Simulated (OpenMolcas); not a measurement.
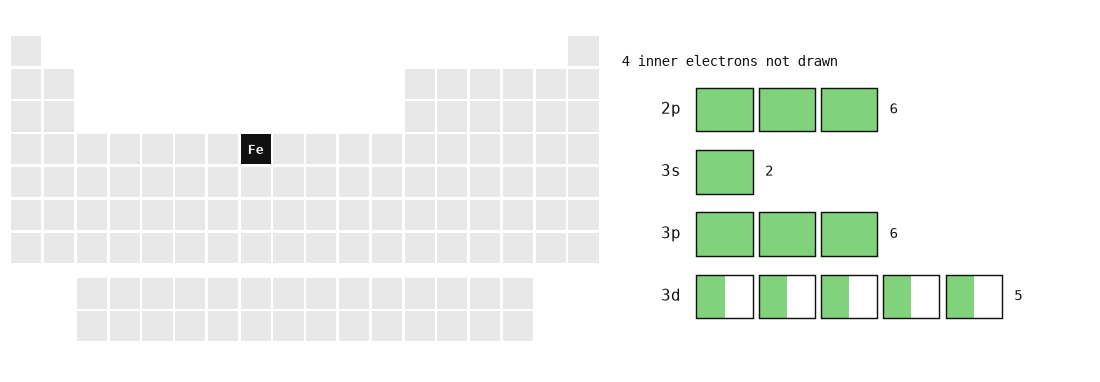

Left, the place of iron in the periodic table; right, the outer shells of the leading configuration of the lowest level: a box for each of the 2l + 1 orbitals, shaded by the share of the shell that is filled, with the electron count at the right.

Fe³⁺: multiconfigurational calculation (part 1 of 2)

System: Fe³⁺, among 6 point charges of −2 e at 1.64 Å, trigonal antiprism (D3d), axial distortion 0.99, whose field is part of the energies.
Method: state-averaged CASSCF, active space 5 electrons in the shell 3d, basis ANO-RCC-VDZP, DKH2 scalar Hamiltonian, spin-orbit coupling by RASSI with atomic mean-field integrals (OpenMolcas).

### The input
```
&GATEWAY
Coord
1

Fe 0.0 0.0 0.0
Basis=ANO-RCC-VDZP
Group=XYZ
NoMove
AngMom=0.0 0.0 0.0
AMFI
XField
3 Angstrom 0
0.000000 1.329948 0.959603 -2.000000
1.151769 -0.664974 0.959603 -2.000000
1.151769 0.664974 -0.959603 -2.000000
&SEWARD
&RASSCF
FileOrb=start.orb
Symmetry=1
Spin=6
nActEl=5 0 0
Inactive=3 6
Ras2=5 0
CIRoot=1 1 1
SDav=1
CIMx=300
Iter=120 100
PrWF=0.3
OrbListing=Nothing
MaxOrb=0
SupSym
1
10 4 5 6 7 8 11 12 13 14 15
0
>>> COPY $Project.JobIph JOB001
&RASSCF
FileOrb=start.orb
Symmetry=1
Spin=4
nActEl=5 0 0
Inactive=3 6
Ras2=5 0
CIRoot=24 24 1
SDav=24
CIMx=300
Iter=120 100
PrWF=0.3
OrbListing=Nothing
MaxOrb=0
SupSym
1
10 4 5 6 7 8 11 12 13 14 15
0
>>> COPY $Project.JobIph JOB002
&RASSCF
FileOrb=start.orb
Symmetry=1
Spin=2
nActEl=5 0 0
Inactive=3 6
Ras2=5 0
CIRoot=75 75 1
SDav=75
CIMx=300
Iter=120 100
PrWF=0.3
OrbListing=Nothing
MaxOrb=0
SupSym
1
10 4 5 6 7 8 11 12 13 14 15
0
>>> COPY $Project.JobIph JOB003
&RASSI
NrOfJobIphs=3 1 24 75
1
1 2 3 4 5 6 7 8 9 10 11 12 13 14 15 16 17 18 19 20 21 22 23 24
1 2 3 4 5 6 7 8 9 10 11 12 13 14 15 16 17 18 19 20 21 22 23 24 25 26 27
28 29 30 31 32 33 34 35 36 37 38 39 40 41 42 43 44 45 46 47 48 49 50 51
52 53 54 55 56 57 58 59 60 61 62 63 64 65 66 67 68 69 70 71 72 73 74 75
IphNames
JOB001
JOB002
JOB003
EJob
SpinOrbit
DIPRint=1.0
SOCoupling=1000.0
Subsets=2
Property=9
'ANGMOM' 1 'ANGMOM' 2 'ANGMOM' 3 'MLTPL  1' 1 'MLTPL  1' 2 'MLTPL  1' 3
'AMFI' 1 'AMFI' 2 'AMFI' 3
SOProperty=3
'ANGMOM' 1 'ANGMOM' 2 'ANGMOM' 3
```

The file start.orb holds starting orbitals from an earlier step. A driver script formed the levels outside the program, from RASSI's spin-orbit matrix and the active-space energies, averaged over the components of each term or state.

Launched with:
```bash
OMP_NUM_THREADS=1 MOLCAS_MEM=1689 MOLCAS_PROJECT=a pymolcas a.inp > a.log  # once for each step of the input, in one work folder
```

### The program's output (extracts)
```
--- SEWARD ---
Basis set label: FE.ANO-RCC...5S4P2D1F.

      Electronic valence basis set:
      ------------------
      Associated Effective Charge  26.000000 au
      Associated Actual Charge     26.000000 au
      Nuclear Model: Point charge

      Shell  nPrim  nBasis  Cartesian Spherical Contaminant
         s      21       5        X
         p      15       4        X
         d      10       2                 X
         f       6       1                 X
                  Relativistic Douglas-Kroll-Hess integrals:
                    - DKH order of Hamiltonian: 2
                    - DKH order of Properties : 0
                  Atomic mean-field integrals
--- RASSCF ---
Wave function specifications:
      -----------------------------

      Number of closed shell electrons          18
      Number of electrons in active shells       5
      Max number of holes in RAS1 space          0
      Max nr of electrons in RAS3 space          0
      Number of inactive orbitals                9
      Number of active orbitals                  5
      Number of secondary orbitals              20
      Spin quantum number                      2.5
      State symmetry                             1
Orbital specifications:
      -----------------------

      Symmetry species                           1   2
                                                ag  au
      Frozen orbitals                            0   0
      Inactive orbitals                          3   6
      Active orbitals                            5   0
      RAS1 orbitals                              0   0
      RAS2 orbitals                              5   0
      RAS3 orbitals                              0   0
      Secondary orbitals                         7  13
      Deleted orbitals                           0   0
      Number of basis functions                 15  19
      Number of CSFs                             1
      Number of root(s) required                 1
      Iter CI   SX   CI       RASSCF       Energy    max ROT     max BLB   max BLB  Level Ln srch  Step   QN
          iter iter root      energy       change     param      element    value   shift minimum  type update
 Nr of preliminary CI iterations:   1
      Total energies have been shifted. Add                -1000.00 au
        1   1    7    1  -280.85379269    0.00E+00  -1.94E-01*   6  12 2 -3.86E-01*  0.00   0.00    SX    NO
        2   1    7    1  -281.06620867   -2.12E-01*  9.68E-02    5  11 2  2.81E-01*  0.00   0.00    SX    NO
        3   1    6    1  -281.08570877   -1.95E-02* -7.39E-02    6  12 2 -1.40E-01*  0.00   0.00    SX    NO
        4   1    6    1  -281.09764061   -1.19E-02*  5.18E-02    5  11 2  1.10E-01*  0.00   0.00    SX    NO
        5   1    6    1  -281.10148917   -3.85E-03*  2.06E-02    4  10 2 -7.81E-02*  0.00   0.56    LS   YES
        6   1    5    1  -281.10753011   -6.04E-03*  3.02E-03    6  13 1  4.84E-03*  0.00   1.10    QN   YES
        7   1    4    1  -281.10758915   -5.90E-05*  6.83E-05    5  11 2  8.13E-04*  0.00   0.99    QN   YES
        8   1    4    1  -281.10758942   -2.73E-07*  1.07E-05    5  11 2  9.15E-05   0.00   1.14    QN   YES
        9   1    3    1  -281.10758942   -4.23E-09  -1.19E-07    3   9 1 -6.71E-07   0.00   1.00    QN   YES
      Convergence after  9 iterations
       10   1    3    1  -281.10758942   -4.55E-13  -1.19E-07    6  12 2 -8.18E-08   0.00   1.00    QN   YES
      Natural orbitals and occupation numbers for root  1
      sym 1:   1.000000   1.000000   1.000000   1.000000   1.000000
::    RASSCF root number  1 Total energy:  -1281.10758942
--- RASSCF ---
Wave function specifications:
      -----------------------------

      Number of closed shell electrons          18
      Number of electrons in active shells       5
      Max number of holes in RAS1 space          0
      Max nr of electrons in RAS3 space          0
      Number of inactive orbitals                9
      Number of active orbitals                  5
      Number of secondary orbitals              20
      Spin quantum number                      1.5
      State symmetry                             1
Orbital specifications:
      -----------------------

      Symmetry species                           1   2
                                                ag  au
      Frozen orbitals                            0   0
      Inactive orbitals                          3   6
      Active orbitals                            5   0
      RAS1 orbitals                              0   0
      RAS2 orbitals                              5   0
      RAS3 orbitals                              0   0
      Secondary orbitals                         7  13
      Deleted orbitals                           0   0
      Number of basis functions                 15  19
      Number of CSFs                            24
      Number of root(s) required                24
      Iter CI   SX   CI       RASSCF       Energy    max ROT     max BLB   max BLB  Level Ln srch  Step   QN
          iter iter root      energy       change     param      element    value   shift minimum  type update
 Nr of preliminary CI iterations:   1
      Total energies have been shifted. Add                -1000.00 au
        1   1    5    0  -280.89262379    0.00E+00  -2.17E-02    7  14 1 -2.37E-02*  0.00   0.00    SX    NO
        2   1    6    0  -280.89366557   -1.04E-03*  1.23E-02    4  11 2 -2.98E-02*  0.00   0.00    SX    NO
        3   1    6    0  -280.89394124   -2.76E-04* -1.00E-02    5  10 2  1.89E-02*  0.00   0.00    SX    NO
        4   1    6    0  -280.89408412   -1.43E-04* -7.59E-03    5  10 2 -1.49E-02*  0.00   0.00    SX    NO
        5   1    6    0  -280.89417242   -8.83E-05*  3.24E-03    4  11 2  1.14E-02*  0.00   0.57    LS   YES
        6   1    4    0  -280.89429235   -1.20E-04*  3.95E-05    6  12 2  1.72E-04*  0.00   1.01    QN   YES
        7   1    3    0  -280.89429237   -2.20E-08* -2.58E-07    6  12 2  2.71E-06   0.00   1.01    QN   YES
        8   1    2    0  -280.89429237   -2.50E-12  -5.19E-08    6  12 2  2.28E-07   0.00   1.10    QN   YES
      Convergence after  8 iterations
        9   1    2    0  -280.89429237    2.27E-13  -5.19E-08    6   9 2  1.62E-08   0.00   1.10    QN   YES
      Natural orbitals and occupation numbers for root  1
      sym 1:   1.000000   0.540778   0.540784   1.459222   1.459216
      Natural orbitals and occupation numbers for root  2
      sym 1:   1.664442   1.234591   0.315200   0.765409   1.020359
      Natural orbitals and occupation numbers for root  3
      sym 1:   1.245396   0.755136   1.667341   0.325205   1.006922
::    RASSCF root number  1 Total energy:  -1280.96511548
::    RASSCF root number  2 Total energy:  -1280.96476718
::    RASSCF root number  3 Total energy:  -1280.96476717
::    RASSCF root number  4 Total energy:  -1280.94710373
::    RASSCF root number  5 Total energy:  -1280.94613148
::    RASSCF root number  6 Total energy:  -1280.94613148
::    RASSCF root number  7 Total energy:  -1280.93972013
::    RASSCF root number  8 Total energy:  -1280.93972013
::    RASSCF root number  9 Total energy:  -1280.93842190
::    RASSCF root number 10 Total energy:  -1280.90925815
::    RASSCF root number 11 Total energy:  -1280.90925814
::    RASSCF root number 12 Total energy:  -1280.90887201
::    RASSCF root number 13 Total energy:  -1280.89691999
::    RASSCF root number 14 Total energy:  -1280.89691999
::    RASSCF root number 15 Total energy:  -1280.89065422
::    RASSCF root number 16 Total energy:  -1280.88912824
::    RASSCF root number 17 Total energy:  -1280.88912824
::    RASSCF root number 18 Total energy:  -1280.82737185
::    RASSCF root number 19 Total energy:  -1280.82737184
::    RASSCF root number 20 Total energy:  -1280.82597158
::    RASSCF root number 21 Total energy:  -1280.81652206
::    RASSCF root number 22 Total energy:  -1280.80810174
::    RASSCF root number 23 Total energy:  -1280.80810172
::    RASSCF root number 24 Total energy:  -1280.80755839
--- RASSCF ---
Wave function specifications:
      -----------------------------

      Number of closed shell electrons          18
      Number of electrons in active shells       5
      Max number of holes in RAS1 space          0
      Max nr of electrons in RAS3 space          0
      Number of inactive orbitals                9
      Number of active orbitals                  5
      Number of secondary orbitals              20
      Spin quantum number                      0.5
      State symmetry                             1
Orbital specifications:
      -----------------------

      Symmetry species                           1   2
                                                ag  au
      Frozen orbitals                            0   0
      Inactive orbitals                          3   6
      Active orbitals                            5   0
      RAS1 orbitals                              0   0
      RAS2 orbitals                              5   0
      RAS3 orbitals                              0   0
      Secondary orbitals                         7  13
      Deleted orbitals                           0   0
      Number of basis functions                 15  19
      Number of CSFs                            75
      Number of root(s) required                75
      Iter CI   SX   CI       RASSCF       Energy    max ROT     max BLB   max BLB  Level Ln srch  Step   QN
          iter iter root      energy       change     param      element    value   shift minimum  type update
 Nr of preliminary CI iterations:   1
      Total energies have been shifted. Add                -1000.00 au
        1   1    6    0  -280.76731746    0.00E+00   1.22E-02    8  15 1 -1.42E-02*  0.00   0.00    SX    NO
        2   1    6    0  -280.76769578   -3.78E-04* -6.83E-03    4  11 2 -1.80E-02*  0.00   0.00    SX    NO
        3   1    6    0  -280.76779248   -9.67E-05*  5.58E-03    4  11 2  1.14E-02*  0.00   0.00    SX    NO
        4   1    5    0  -280.76784460   -5.21E-05* -4.24E-03    4  11 2 -9.08E-03*  0.00   0.00    SX    NO
        5   1    5    0  -280.76787628   -3.17E-05* -1.82E-03    5  10 2  6.92E-03*  0.00   0.57    LS   YES
        6   1    4    0  -280.76792079   -4.45E-05*  1.61E-05    6  12 2  5.13E-05   0.00   1.01    QN   YES
        7   1    3    0  -280.76792079   -3.09E-09   2.57E-07    4   8 2  1.12E-06   0.00   1.01    QN   YES
      Convergence after  7 iterations
        8   1    3    0  -280.76792079   -2.73E-12   2.57E-07    4  11 2 -1.85E-07   0.00   1.01    QN   YES
      Natural orbitals and occupation numbers for root  1
      sym 1:   0.118170   1.001181   0.118172   1.881238   1.881238
      Natural orbitals and occupation numbers for root  2
      sym 1:   0.114184   1.873450   0.135426   1.021993   1.854946
      Natural orbitals and occupation numbers for root  3
      sym 1:   1.867349   1.020979   0.100689   0.149652   1.861332
::    RASSCF root number  1 Total energy:  -1280.90871060
::    RASSCF root number  2 Total energy:  -1280.90851695
::    RASSCF root number  3 Total energy:  -1280.90851694
::    RASSCF root number  4 Total energy:  -1280.89102521
::    RASSCF root number  5 Total energy:  -1280.88710400
::    RASSCF root number  6 Total energy:  -1280.88681357
::    RASSCF root number  7 Total energy:  -1280.88681356
::    RASSCF root number  8 Total energy:  -1280.88380159
::    RASSCF root number  9 Total energy:  -1280.88340089
::    RASSCF root number 10 Total energy:  -1280.88340089
::    RASSCF root number 11 Total energy:  -1280.87705045
::    RASSCF root number 12 Total energy:  -1280.87705045
::    RASSCF root number 13 Total energy:  -1280.86747396
::    RASSCF root number 14 Total energy:  -1280.85408352
::    RASSCF root number 15 Total energy:  -1280.85408352
::    RASSCF root number 16 Total energy:  -1280.85393873
::    RASSCF root number 17 Total energy:  -1280.85203396
::    RASSCF root number 18 Total energy:  -1280.85203396
::    RASSCF root number 19 Total energy:  -1280.84275619
::    RASSCF root number 20 Total energy:  -1280.84275617
::    RASSCF root number 21 Total energy:  -1280.84168564
::    RASSCF root number 22 Total energy:  -1280.82648935
::    RASSCF root number 23 Total energy:  -1280.82648934
::    RASSCF root number 24 Total energy:  -1280.82622403
::    RASSCF root number 25 Total energy:  -1280.81777385
::    RASSCF root number 26 Total energy:  -1280.81767978
::    RASSCF root number 27 Total energy:  -1280.81767977
::    RASSCF root number 28 Total energy:  -1280.81597881
::    RASSCF root number 29 Total energy:  -1280.81254242
::    RASSCF root number 30 Total energy:  -1280.81254241
```

(Continued in part 2.) Outcome of the run: converged.

Timing: the OpenMolcas run behind this took 47 s on one thread of Intel Xeon Platinum 8259CL (Skylake/Cascade Lake). The host was shared with other jobs.
